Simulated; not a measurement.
**V_Zn-H2 in ZnO (P6_3mc), charge 0**

Wanted: the geometry of V_Zn-H2 at charge 0 in ZnO (P6_3mc), and the states that it brings. We take a cell of 72 host atoms with 1 Zn taken out and 2 H put in.

Main program and level: unnamed code; plane-wave PAW DFT, r2SCAN; relaxation and single points of a defect supercell.

### 1. Starting point

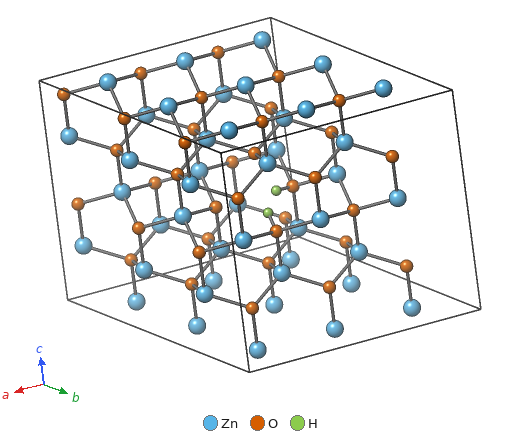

The cell as given, from a free direction (zinc blue, oxygen orange, hydrogen green). Some periodic images of atoms are drawn too.

The cell holds 73 atoms: 35 Zn, 36 O and 2 H. Cell: a = 9.705 Å, b = 9.705 Å, c = 10.424 Å, α = 90.0°, β = 90.0°, γ = 120.0°. It derives from ZnO (space group P6_3mc). Nearest the centre at fractional (0.444, 0.556, 0.500): H73 at 0.97 Å, H72 at 0.97 Å, O11 at 1.97 Å, O42 at 1.97 Å, O35 at 1.97 Å, O39 at 1.98 Å, Zn40 at 3.21 Å, Zn9 at 3.21 Å.

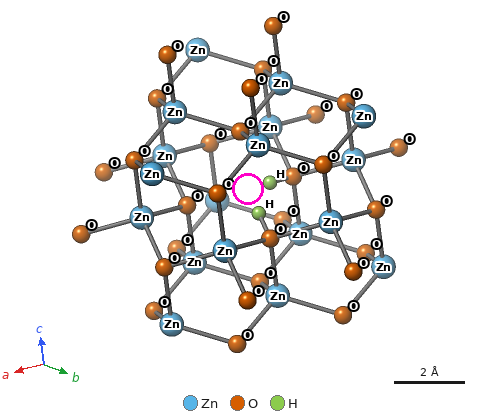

The atoms within 5 Å of the centre. A ring marks the centre wherever it is empty.

The host's dielectric constants go in as inputs: (5.30, 5.30, 5.34) for the electrons alone, (10.07, 10.07, 10.93) with the ions, from a response run on this crystal (DFPT, PBEsol) at that run's own cell.

The cell's shortest repeat is 9.7 Å.

Spin is on, and the cell's moment is fixed at 2 μB.

### 2. Relaxing the atoms, r2SCAN

Random displacements of about 0.05 Å break the site symmetry at the start, so that the relaxation can reach a distorted minimum if there is one. Forces are taken at one point at (¼, ¼, ¼). The moment is locked at 2 μB to get this spin state; other moments, where tried, are runs of their own.

Input file q0_M2.relax/input.yaml:

```yaml
crystal:
  lattice:
    - [9.70468648, 0.0, 0.0]
    - [-4.85234324, 8.40450503, 0.0]
    - [0.0, 0.0, 10.424417]
  atoms:
    - { symbol: Zn, position: [0.22222222, 0.11111111, 0.25020876] }
    - { symbol: Zn, position: [0.11111111, 0.22222222, 0.00020876] }
    - { symbol: O, position: [0.22222222, 0.11111111, 0.43994624] }
    - { symbol: O, position: [0.11111111, 0.22222222, 0.18994624] }
    - { symbol: Zn, position: [0.22222222, 0.11111111, 0.75020876] }
    - { symbol: Zn, position: [0.11111111, 0.22222222, 0.50020876] }
    - { symbol: O, position: [0.22222222, 0.11111111, 0.93994624] }
    - { symbol: O, position: [0.11111111, 0.22222222, 0.68994624] }
    - { symbol: Zn, position: [0.22222222, 0.44444444, 0.25020876] }
    - { symbol: Zn, position: [0.11111111, 0.55555556, 0.00020876] }
    - { symbol: O, position: [0.22222222, 0.44444444, 0.43994624] }
    - { symbol: O, position: [0.11111111, 0.55555556, 0.18994624] }
    - { symbol: Zn, position: [0.22222222, 0.44444444, 0.75020876] }
    - { symbol: Zn, position: [0.11111111, 0.55555556, 0.50020876] }
    - { symbol: O, position: [0.22222222, 0.44444444, 0.93994624] }
    - { symbol: O, position: [0.11111111, 0.55555556, 0.68994624] }
    - { symbol: Zn, position: [0.22222222, 0.77777778, 0.25020876] }
    - { symbol: Zn, position: [0.11111111, 0.88888889, 0.00020876] }
    - { symbol: O, position: [0.22222222, 0.77777778, 0.43994624] }
    - { symbol: O, position: [0.11111111, 0.88888889, 0.18994624] }
    - { symbol: Zn, position: [0.22222222, 0.77777778, 0.75020876] }
    - { symbol: Zn, position: [0.11111111, 0.88888889, 0.50020876] }
    - { symbol: O, position: [0.22222222, 0.77777778, 0.93994624] }
    - { symbol: O, position: [0.11111111, 0.88888889, 0.68994624] }
    - { symbol: Zn, position: [0.55555556, 0.11111111, 0.25020876] }
    - { symbol: Zn, position: [0.44444444, 0.22222222, 0.00020876] }
    - { symbol: O, position: [0.55555556, 0.11111111, 0.43994624] }
    - { symbol: O, position: [0.44444444, 0.22222222, 0.18994624] }
    - { symbol: Zn, position: [0.55555556, 0.11111111, 0.75020876] }
    - { symbol: Zn, position: [0.44444444, 0.22222222, 0.50020876] }
    - { symbol: O, position: [0.55555556, 0.11111111, 0.93994624] }
    - { symbol: O, position: [0.44444444, 0.22222222, 0.68994624] }
    - { symbol: Zn, position: [0.55555556, 0.44444444, 0.25020876] }
    - { symbol: Zn, position: [0.44444444, 0.55555556, 0.00020876] }
    - { symbol: O, position: [0.55555556, 0.44444444, 0.43994624] }
    - { symbol: O, position: [0.44444444, 0.55555556, 0.18994624] }
    - { symbol: Zn, position: [0.55555556, 0.44444444, 0.75020876] }
    - { symbol: O, position: [0.55555556, 0.44444444, 0.93994624] }
    - { symbol: O, position: [0.44444444, 0.55555556, 0.68994624] }
    - { symbol: Zn, position: [0.55555556, 0.77777778, 0.25020876] }
    - { symbol: Zn, position: [0.44444444, 0.88888889, 0.00020876] }
    - { symbol: O, position: [0.55555556, 0.77777778, 0.43994624] }
    - { symbol: O, position: [0.44444444, 0.88888889, 0.18994624] }
    - { symbol: Zn, position: [0.55555556, 0.77777778, 0.75020876] }
    - { symbol: Zn, position: [0.44444444, 0.88888889, 0.50020876] }
    - { symbol: O, position: [0.55555556, 0.77777778, 0.93994624] }
    - { symbol: O, position: [0.44444444, 0.88888889, 0.68994624] }
    - { symbol: Zn, position: [0.88888889, 0.11111111, 0.25020876] }
    - { symbol: Zn, position: [0.77777778, 0.22222222, 0.00020876] }
    - { symbol: O, position: [0.88888889, 0.11111111, 0.43994624] }
    - { symbol: O, position: [0.77777778, 0.22222222, 0.18994624] }
    - { symbol: Zn, position: [0.88888889, 0.11111111, 0.75020876] }
    - { symbol: Zn, position: [0.77777778, 0.22222222, 0.50020876] }
    - { symbol: O, position: [0.88888889, 0.11111111, 0.93994624] }
    - { symbol: O, position: [0.77777778, 0.22222222, 0.68994624] }
    - { symbol: Zn, position: [0.88888889, 0.44444444, 0.25020876] }
    - { symbol: Zn, position: [0.77777778, 0.55555556, 0.00020876] }
    - { symbol: O, position: [0.88888889, 0.44444444, 0.43994624] }
    - { symbol: O, position: [0.77777778, 0.55555556, 0.18994624] }
    - { symbol: Zn, position: [0.88888889, 0.44444444, 0.75020876] }
    - { symbol: Zn, position: [0.77777778, 0.55555556, 0.50020876] }
    - { symbol: O, position: [0.88888889, 0.44444444, 0.93994624] }
    - { symbol: O, position: [0.77777778, 0.55555556, 0.68994624] }
    - { symbol: Zn, position: [0.88888889, 0.77777778, 0.25020876] }
    - { symbol: Zn, position: [0.77777778, 0.88888889, 0.00020876] }
    - { symbol: O, position: [0.88888889, 0.77777778, 0.43994624] }
    - { symbol: O, position: [0.77777778, 0.88888889, 0.18994624] }
    - { symbol: Zn, position: [0.88888889, 0.77777778, 0.75020876] }
    - { symbol: Zn, position: [0.77777778, 0.88888889, 0.50020876] }
    - { symbol: O, position: [0.88888889, 0.77777778, 0.93994624] }
    - { symbol: O, position: [0.77777778, 0.88888889, 0.68994624] }
    - { symbol: H, position: [0.499234, 0.665134, 0.470494] }
    - { symbol: H, position: [0.334866, 0.500766, 0.470494] }
  host:
    repeats: [3, 3, 2]
    atoms:
      - { symbol: Zn, position: [0.66666667, 0.33333333, 0.50041752] }
      - { symbol: Zn, position: [0.33333333, 0.66666667, 0.00041752] }
      - { symbol: O, position: [0.66666667, 0.33333333, 0.87989248] }
      - { symbol: O, position: [0.33333333, 0.66666667, 0.37989248] }
basis:
  ecutwfc: 500
  xc_grid: 2
hamiltonian:
  xc: r2scan
  pseudopotentials: { kind: paw, paw: { folder: soft_1 } }
kpoints:
  mp_grid: { grid: [1, 1, 1], shift: [0.25, 0.25, 0.25] }
magnetization:
  spin_polarized: true
  initial_magnetization: 2
  spin_locking: { lock_magnetization: hard }
scf:
  occupations: { method: fixed }
  max_iter: 100
output:
  forces: true
  charged_corrections:
    epsilon: [5.3, 5.3, 5.34]
    static_epsilon: [10.07, 10.07, 10.93]
    defect_position: [0.444444, 0.555556, 0.500209]
relax:
  f_tol: 0.02
  max_steps: 80
  random_displacement: { amplitude: 0.05, seed: 3407 }
checkpoint:
  write: "../q0_M2.relax.run"
  compress: false
  write_wavefunctions: true
  write_every: 100000
```

On the command line:

```sh
$ dft run input.yaml --threads 8 --pin off --max-ram 15073MiB --backend cpu --events-out ev --progress --plain --runs-dir out
```

Numbers of over 12 decimals in the logs are rounded to 6 here.

The log of the run:

```text
[... repeated set-up lines and file paths are left out, and long positions are rounded to six places ...]
Warning: This run holds its total moment fixed (magnetization.spin_locking.lock_magnetization: hard) and mixes its density by anderson or broyden (scf.mixing.algorithm, typed or taken by auto). [...]
Engine: dft, aarch64-unknown-linux-gnu
Pseudopotentials: kind: paw
Pseudopotential: Zn, paw, valence charge 12, recommended cutoff 500 eV (meta_gga), soft_1/Zn.paw
Pseudopotential: O, paw, valence charge 6, recommended cutoff 500 eV (meta_gga), soft_1/O.paw
Pseudopotential: H, paw, valence charge 1, recommended cutoff 500 eV (meta_gga), soft_1/H.paw
Functional definition: r2SCAN
  parameter k0 = 0.174
  parameter k1 = 0.065
  parameter a1 = 4.9479
  exchange = r2scan_x(k0 = k0, k1 = k1, a1 = a1)
  correlation = r2scan_c
Crystal: 73 atoms, lattice volume = 850.248 Å³
Basis set: ecut = 500 eV, 21561 PW (Γ), exchange–correlation on 144×144×160 points (8 copies of the dense FFT grid, shifted against one another)
Bands: 393, of which v1, the nominal top of the filled ones, is band 319 counted from 1 (318 counted from 0)
Symmetry: 1 space group operations
k-points: 1
Non-local potential: Zn, projectors of the file, l = 0: 2, l = 1: 2, l = 2: 3, l = 3: 1
Non-local potential: O, projectors of the file, l = 0: 2, l = 1: 2, l = 2: 1
Non-local potential: H, projectors of the file, l = 0: 2, l = 1: 1
PAW form: soft (Blöchl's): semilocal exchange-correlation on the pseudo side does not see the compensation charge
PAW frozen core: Zn, regenerated for the run's functional (the file was generated under x = pbe(κ = 0.804, μ = 0.219515), c = pbe(β = 0.066725))
PAW frozen core: O, regenerated for the run's functional (the file was generated under x = pbe(κ = 0.804, μ = 0.219515), c = pbe(β = 0.066725))
PAW one-centre angular grid: Zn, 590 points (default); XC on 160 Gauss nodes
PAW one-centre angular grid: O, 302 points (default); XC on 160 Gauss nodes
PAW one-centre angular grid: H, 302 points (default); XC on 160 Gauss nodes
Initial density: superposition of atomic densities (chi_scale 0.1, normalization cell, long waves kept (reshape's long-wave potential 0.44 eV rms))
Starting moments: Σ|m| = 2 μB on 73 of 73 sites
Initial wavefunctions: pseudopotential atomic-orbital guess
Functional: x = r2scan, c = r2scan; τ floored in thin density (d = 2e-4 eV/Å³)
SCF iter   1: F=—  HF=-136939.560201 eV  |F-HF|=—  |Δ(HF+E_count)|=         —  Δρ=6.72e-2 (↑6.06e-2 ↓6.72e-2)  dr2=8.04e1  dr2_τ=4.58e-1  dr2_m=6.05e-1  M=2.000 μB ∫|m|=2.002 μB  β_m=1.20  ethr=3.10e-3  ⟨swp⟩=4.0  Hψ=2856  notcnv=0  defer=142
preconditioner: auto → Resta (q_TF=auto, 2.601 Å⁻¹)  ε∞=5.6  [insulator: Δε(μ)=0.423 eV  Ē_g=14.981 eV  n_scr=242 (ndim 8)  ℏωp=32.2 eV  f_vac=0.001  ε∞_Penn≈5.6]
spin=Collinear: Resta preconditioning applied to the charge; magnetization (m = ρ↑ − ρ↓) channel mixes plain (no charge-response kernel on spin).
SCF iter   2: F=—  HF=-136922.710496 eV  |F-HF|=—  |Δ(HF+E_count)|=    1.68e1  Δρ=3.39e-2 (↑3.39e-2 ↓3.32e-2)  dr2=2.73e1  dr2_τ=9.54e-2  dr2_m=8.79e-3  M=2.000 μB ∫|m|=2.064 μB  β_m=1.20  ethr=3.10e-3  ⟨swp⟩=2.5  Hψ=1441  notcnv=0  defer=141  κ⁻¹=1.0e0(r=1)
SCF iter   3: F=—  HF=-136919.251095 eV  |F-HF|=—  |Δ(HF+E_count)|=    3.46e0  Δρ=1.81e-2 (↑9.42e-3 ↓1.81e-2)  dr2=5.81e0  dr2_τ=8.29e-2  dr2_m=4.85e-1  M=2.000 μB ∫|m|=2.165 μB  β_m=1.20  ethr=3.10e-3  ⟨swp⟩=3.0  Hψ=1331  notcnv=0  defer=143  κ⁻¹=6.7e-2(r=2)
SCF iter   4: F=—  HF=-136919.042345 eV  |F-HF|=—  |Δ(HF+E_count)|=   2.09e-1  Δρ=1.32e-2 (↑8.08e-3 ↓1.32e-2)  dr2=4.34e0  dr2_τ=2.98e-2  dr2_m=1.37e-1  M=2.000 μB ∫|m|=2.134 μB  β_m=1.20  ethr=9.11e-4  ⟨swp⟩=2.0  Hψ=1454  notcnv=0  defer=144  κ⁻¹=8.2e-3(r=3)
SCF iter   5: F=—  HF=-136918.873595 eV  |F-HF|=—  |Δ(HF+E_count)|=   1.69e-1  Δρ=1.39e-2 (↑5.18e-3 ↓1.39e-2)  dr2=2.47e0  dr2_τ=5.28e-2  dr2_m=3.35e-1  M=2.000 μB ∫|m|=2.120 μB  β_m=1.20  ethr=6.81e-4  ⟨swp⟩=3.0  Hψ=1259  notcnv=0  defer=144  κ⁻¹=2.8e-3(r=4)
SCF iter   6: F=—  HF=-136918.895606 eV  |F-HF|=—  |Δ(HF+E_count)|=   2.20e-2  Δρ=6.41e-3 (↑3.63e-3 ↓6.41e-3)  dr2=6.12e-1  dr2_τ=8.90e-3  dr2_m=5.14e-2  M=2.000 μB ∫|m|=2.076 μB  β_m=1.20  ethr=3.87e-4  ⟨swp⟩=2.0  Hψ=1341  notcnv=0  defer=144  κ⁻¹=2.8e-3(r=5)
SCF iter   7: F=—  HF=-136919.048721 eV  |F-HF|=—  |Δ(HF+E_count)|=   1.53e-1  Δρ=2.89e-3 (↑2.72e-3 ↓2.89e-3)  dr2=1.66e-1  dr2_τ=1.50e-3  dr2_m=4.73e-3  M=2.000 μB ∫|m|=2.066 μB  β_m=1.20  ethr=9.59e-5  ⟨swp⟩=2.0  Hψ=1326  notcnv=0  defer=144  κ⁻¹=1.1e-3(r=6)
SCF iter   8: F=—  HF=-136919.076719 eV  |F-HF|=—  |Δ(HF+E_count)|=   2.80e-2  Δρ=1.88e-3 (↑1.55e-3 ↓1.88e-3)  dr2=6.11e-2  dr2_τ=9.48e-4  dr2_m=3.96e-3  M=2.000 μB ∫|m|=2.054 μB  β_m=1.20  ethr=2.60e-5  ⟨swp⟩=2.0  Hψ=1326  notcnv=0  defer=144  κ⁻¹=5.3e-4(r=7)
SCF iter   9: F=—  HF=-136919.079670 eV  |F-HF|=—  |Δ(HF+E_count)|=   2.95e-3  Δρ=1.07e-3 (↑1.06e-3 ↓1.07e-3)  dr2=2.43e-2  dr2_τ=2.21e-4  dr2_m=3.63e-4  M=2.000 μB ∫|m|=2.058 μB  β_m=1.20  ethr=9.57e-6  ⟨swp⟩=2.0  Hψ=1224  notcnv=0  defer=144  κ⁻¹=2.1e-4(r=8)
[...]
relax step   2: F+E_penalty+E_count = -136919.92683453 eV  Δ(F+E_penalty+E_count) = -8.511e-1 eV  max|allowed force component| = 8.232e-1 eV/Å  Δτ_max = 0.1949 Å  (10 SCF iters, dr2 threshold 1.00e-4 eV, accepted)
relax step   3: F+E_penalty+E_count = -136920.38947304 eV  Δ(F+E_penalty+E_count) = -4.626e-1 eV  max|allowed force component| = 8.169e-1 eV/Å  Δτ_max = 0.2000 Å  (11 SCF iters, dr2 threshold 4.24e-5 eV, accepted)
relax step   4: F+E_penalty+E_count = -136920.53047771 eV  Δ(F+E_penalty+E_count) = -1.410e-1 eV  max|allowed force component| = 8.246e-2 eV/Å  Δτ_max = 0.1464 Å  (8 SCF iters, dr2 threshold 1.00e-4 eV, accepted)
relax step   5: F+E_penalty+E_count = -136920.53331232 eV  Δ(F+E_penalty+E_count) = -2.835e-3 eV  max|allowed force component| = 3.501e-2 eV/Å  Δτ_max = 0.0239 Å  (11 SCF iters, dr2 threshold 4.25e-7 eV, accepted)
[...]
relax step   6: F+E_penalty+E_count = -136920.53371277 eV  Δ(F+E_penalty+E_count) = -4.004e-4 eV  max|allowed force component| = 1.520e-2 eV/Å  Δτ_max = 0.0128 Å  (11 SCF iters, accepted)
NSCF: frozen V_eff on 1 k-points
the band table was solved once a step of the walk had ended and its energy, with any forces and stress, was formed, with the checks that follow a solve (3063 applications of the Hamiltonian). They found nothing against the state; [...]
iter 1 solved again at ethr=1.92e-12 eV; its pass at ethr=3.10e-3 eV (dr2=1.23e-8 eV) is discarded
SCF iter   1: F=—  HF=-136920.533713 eV  |F-HF|=—  |Δ(HF+E_count)|=         —  Δρ=8.52e-7 (↑6.49e-7 ↓8.52e-7)  dr2=1.22e-8  dr2_τ=1.26e-10  dr2_m=3.82e-10  M=2.000 μB ∫|m|=2.031 μB  β_m=1.20  ethr=1.92e-12  ⟨swp⟩=2.0  Hψ=2772  notcnv=0
SCF iter   2: F=-136920.533713 eV  HF=-136920.533713 eV  |F-HF|=3.43e-9  |Δ(HF+E_count)|=   5.38e-9  Δρ=5.54e-7 (↑5.43e-7 ↓5.54e-7)  dr2=7.96e-9  dr2_τ=5.31e-11  dr2_m=1.76e-11  M=2.000 μB ∫|m|=2.031 μB  ethr=1.91e-12  ⟨swp⟩=2.0  Hψ=1432  notcnv=0
SCF 7 converged in 2 iterations: F = -136920.533713 eV  dr2 = 7.96e-9
NSCF: frozen V_eff on 1 k-points
the band table was solved once a step of the walk had ended and its energy, with any forces and stress, was formed, with the checks that follow a solve (2223 applications of the Hamiltonian). They found nothing against the state; [...]
SCF converged after 2 iterations
Stability not checked: this state was not tested for a lower state beside it, because the mixer in use, unlike msr1, does not test its closes by its own steps (another_mixer; see scf.mixing.algorithm and scf.lower_state_search)
Magnetization: 2.0000 μB (320.0000 up, 318.0000 down)
Absolute magnetization: 2.0364 μB (∫|ρ↑−ρ↓|, with the PAW one-centre terms)
Spin contamination: 0.0018 ħ² per cell (⟨S²⟩ above its minimum at these occupations)
Per-site moments (μB) at R_I (Å): [(0.00546123, 0.811633), (0.00875196, 0.810699), (0.017883, 0.803167), [... 70 left out ...]
Free energy (F): -136920.533713 eV
Harris-Foulkes:  -136920.533713 eV  (|F-HF|=3.43e-9)
Internal energy: -136920.533713 eV  (E = F + TS)
E sigma→0 (E₀):  -136920.533713 eV
Fermi energy:    7.920312 (↑ 9.294356, ↓ 6.449656) eV
--- Per-component energies (eV) ---
  E_band       = 666.980447
  E_kinetic    = 11218.728995
  E_local      = -79324.930308  (includes V_loc(G=0)·N_el)
  E_nonlocal   = 30971.031403
  E_hartree    = 29975.728032
  E_xc         = -4993.346292
  E_vxc        = -5462.071916  (∫ρ·V_xc dr)
  E_paw        = -73078.259284  (= ΣΔE_a)
  E_vpaw       = -17010.342717  (= ΣTr[D̂ρ^β])
  E_aug_tail   = 0.011582  (compensation charges beyond the density's cutoff)
  E_vtau       = 323.095208  (kinetic-family band-sum trace: ∫τ·v_τ [+ j·A + Jᵃ·Aᵃ] dr)
  E_ewald      = -51681.956369
  E_core_change = -7.541471  (= ΣΔE_core)
  E_smearing   = -0.000000  (= −TS)
  E_closure    = 0.000000  (closes the sum)
  Σ components = -136920.533713   (vs F -136920.533713, Δ=0.00e0)
--- Forces (eV/Å), atoms counted from 1 ---
  atom   1  Zn    -0.00091944    -0.00206637    -0.00105595
  atom   2  Zn     0.00143520    -0.00083183    -0.00073008
  [... 6 atoms left out ...]
  atom   9  Zn    -0.00056244    -0.00133858    -0.00020268
  [... 1 atom left out ...]
  atom  11  O     -0.00998458    -0.00085692    -0.00546853
  [... 1 atom left out ...]
  atom  13  Zn    -0.00146641     0.00274418     0.00151814
  [... 21 atoms left out ...]
  atom  35  O      0.00297511    -0.00122538     0.00250280
  [... 3 atoms left out ...]
  atom  39  O     -0.00724715     0.00210469    -0.00548163
  atom  40  Zn     0.00218496     0.00665739    -0.00748840
  [... 1 atom left out ...]
  atom  42  O     -0.00772161     0.00718514     0.00126549
  [... 1 atom left out ...]
  atom  44  Zn    -0.00029382    -0.00457021     0.00273762
  [... 27 atoms left out ...]
  atom  72  H      0.00310218    -0.01225707     0.00711945
  atom  73  H      0.01518868     0.00604956     0.00711642
  max |Σ_I F_I| component: 5.82e-3 eV/Å
--- Band table (eV) ---
  k-point 0 ↑: bands = ["-14.0338", "-13.9058", "-12.3118", "-12.2052", [... 385 left out ...] "17.5861", "17.6186", "17.6679", "17.8538"]
  k-point 0 ↓: bands = ["-14.0119", "-13.8838", "-12.2572", "-12.1482", [... 385 left out ...] "17.6186", "17.6565", "17.7057", "17.8929"]
--- Relaxed structure (6 steps of the walk, 6 accepted, 0 SCFs on fresh bases) ---
  F+E_penalty+E_count = -136920.53371277 eV   max|allowed force component| = 1.520e-2 eV/Å
  atoms:
    - { symbol: Zn, position: [0.223308, 0.110887, 0.249760] }
    - { symbol: Zn, position: [0.111964, 0.222491, -0.000244] }
    [... 6 atoms left out ...]
    - { symbol: Zn, position: [0.224754, 0.444499, 0.244253] }
    [... 1 atom left out ...]
    - { symbol: O, position: [0.218199, 0.439127, 0.440861] }
    [... 1 atom left out ...]
    - { symbol: Zn, position: [0.225807, 0.446362, 0.747729] }
    [... 21 atoms left out ...]
    - { symbol: O, position: [0.556796, 0.444741, 0.438078] }
    [... 3 atoms left out ...]
    - { symbol: O, position: [0.441347, 0.558449, 0.684394] }
    - { symbol: Zn, position: [0.556301, 0.776158, 0.243792] }
    [... 1 atom left out ...]
    - { symbol: O, position: [0.561887, 0.782395, 0.440311] }
    [... 1 atom left out ...]
    - { symbol: Zn, position: [0.554016, 0.774480, 0.747641] }
    [... 27 atoms left out ...]
    - { symbol: H, position: [0.521785, 0.677935, 0.479294] }
    - { symbol: H, position: [0.322235, 0.479424, 0.480621] }
```

It took 5 min on 8 threads of Arm Neoverse V2, shared host; peak memory 5.1 GiB; 39 min of CPU time.

(Part 1 of 2 ends here.)

[Logs are printed without paths, hosts, clocks, repeated set-up lines and the standing remarks that a program may print on its own settings, such as how far it seeks lower states.]

[Hosts, paths, dates, database ids (printed as entryN), source tags and the programs' standing remarks are cut or masked in the printed files.]

[A defect's name tells the site on which it was built; relaxed atoms can leave that site.]

[For some hosts the program warned that the k-mesh of the response run may be too coarse for force constants and the static dielectric constant; such warnings are not shown here.]
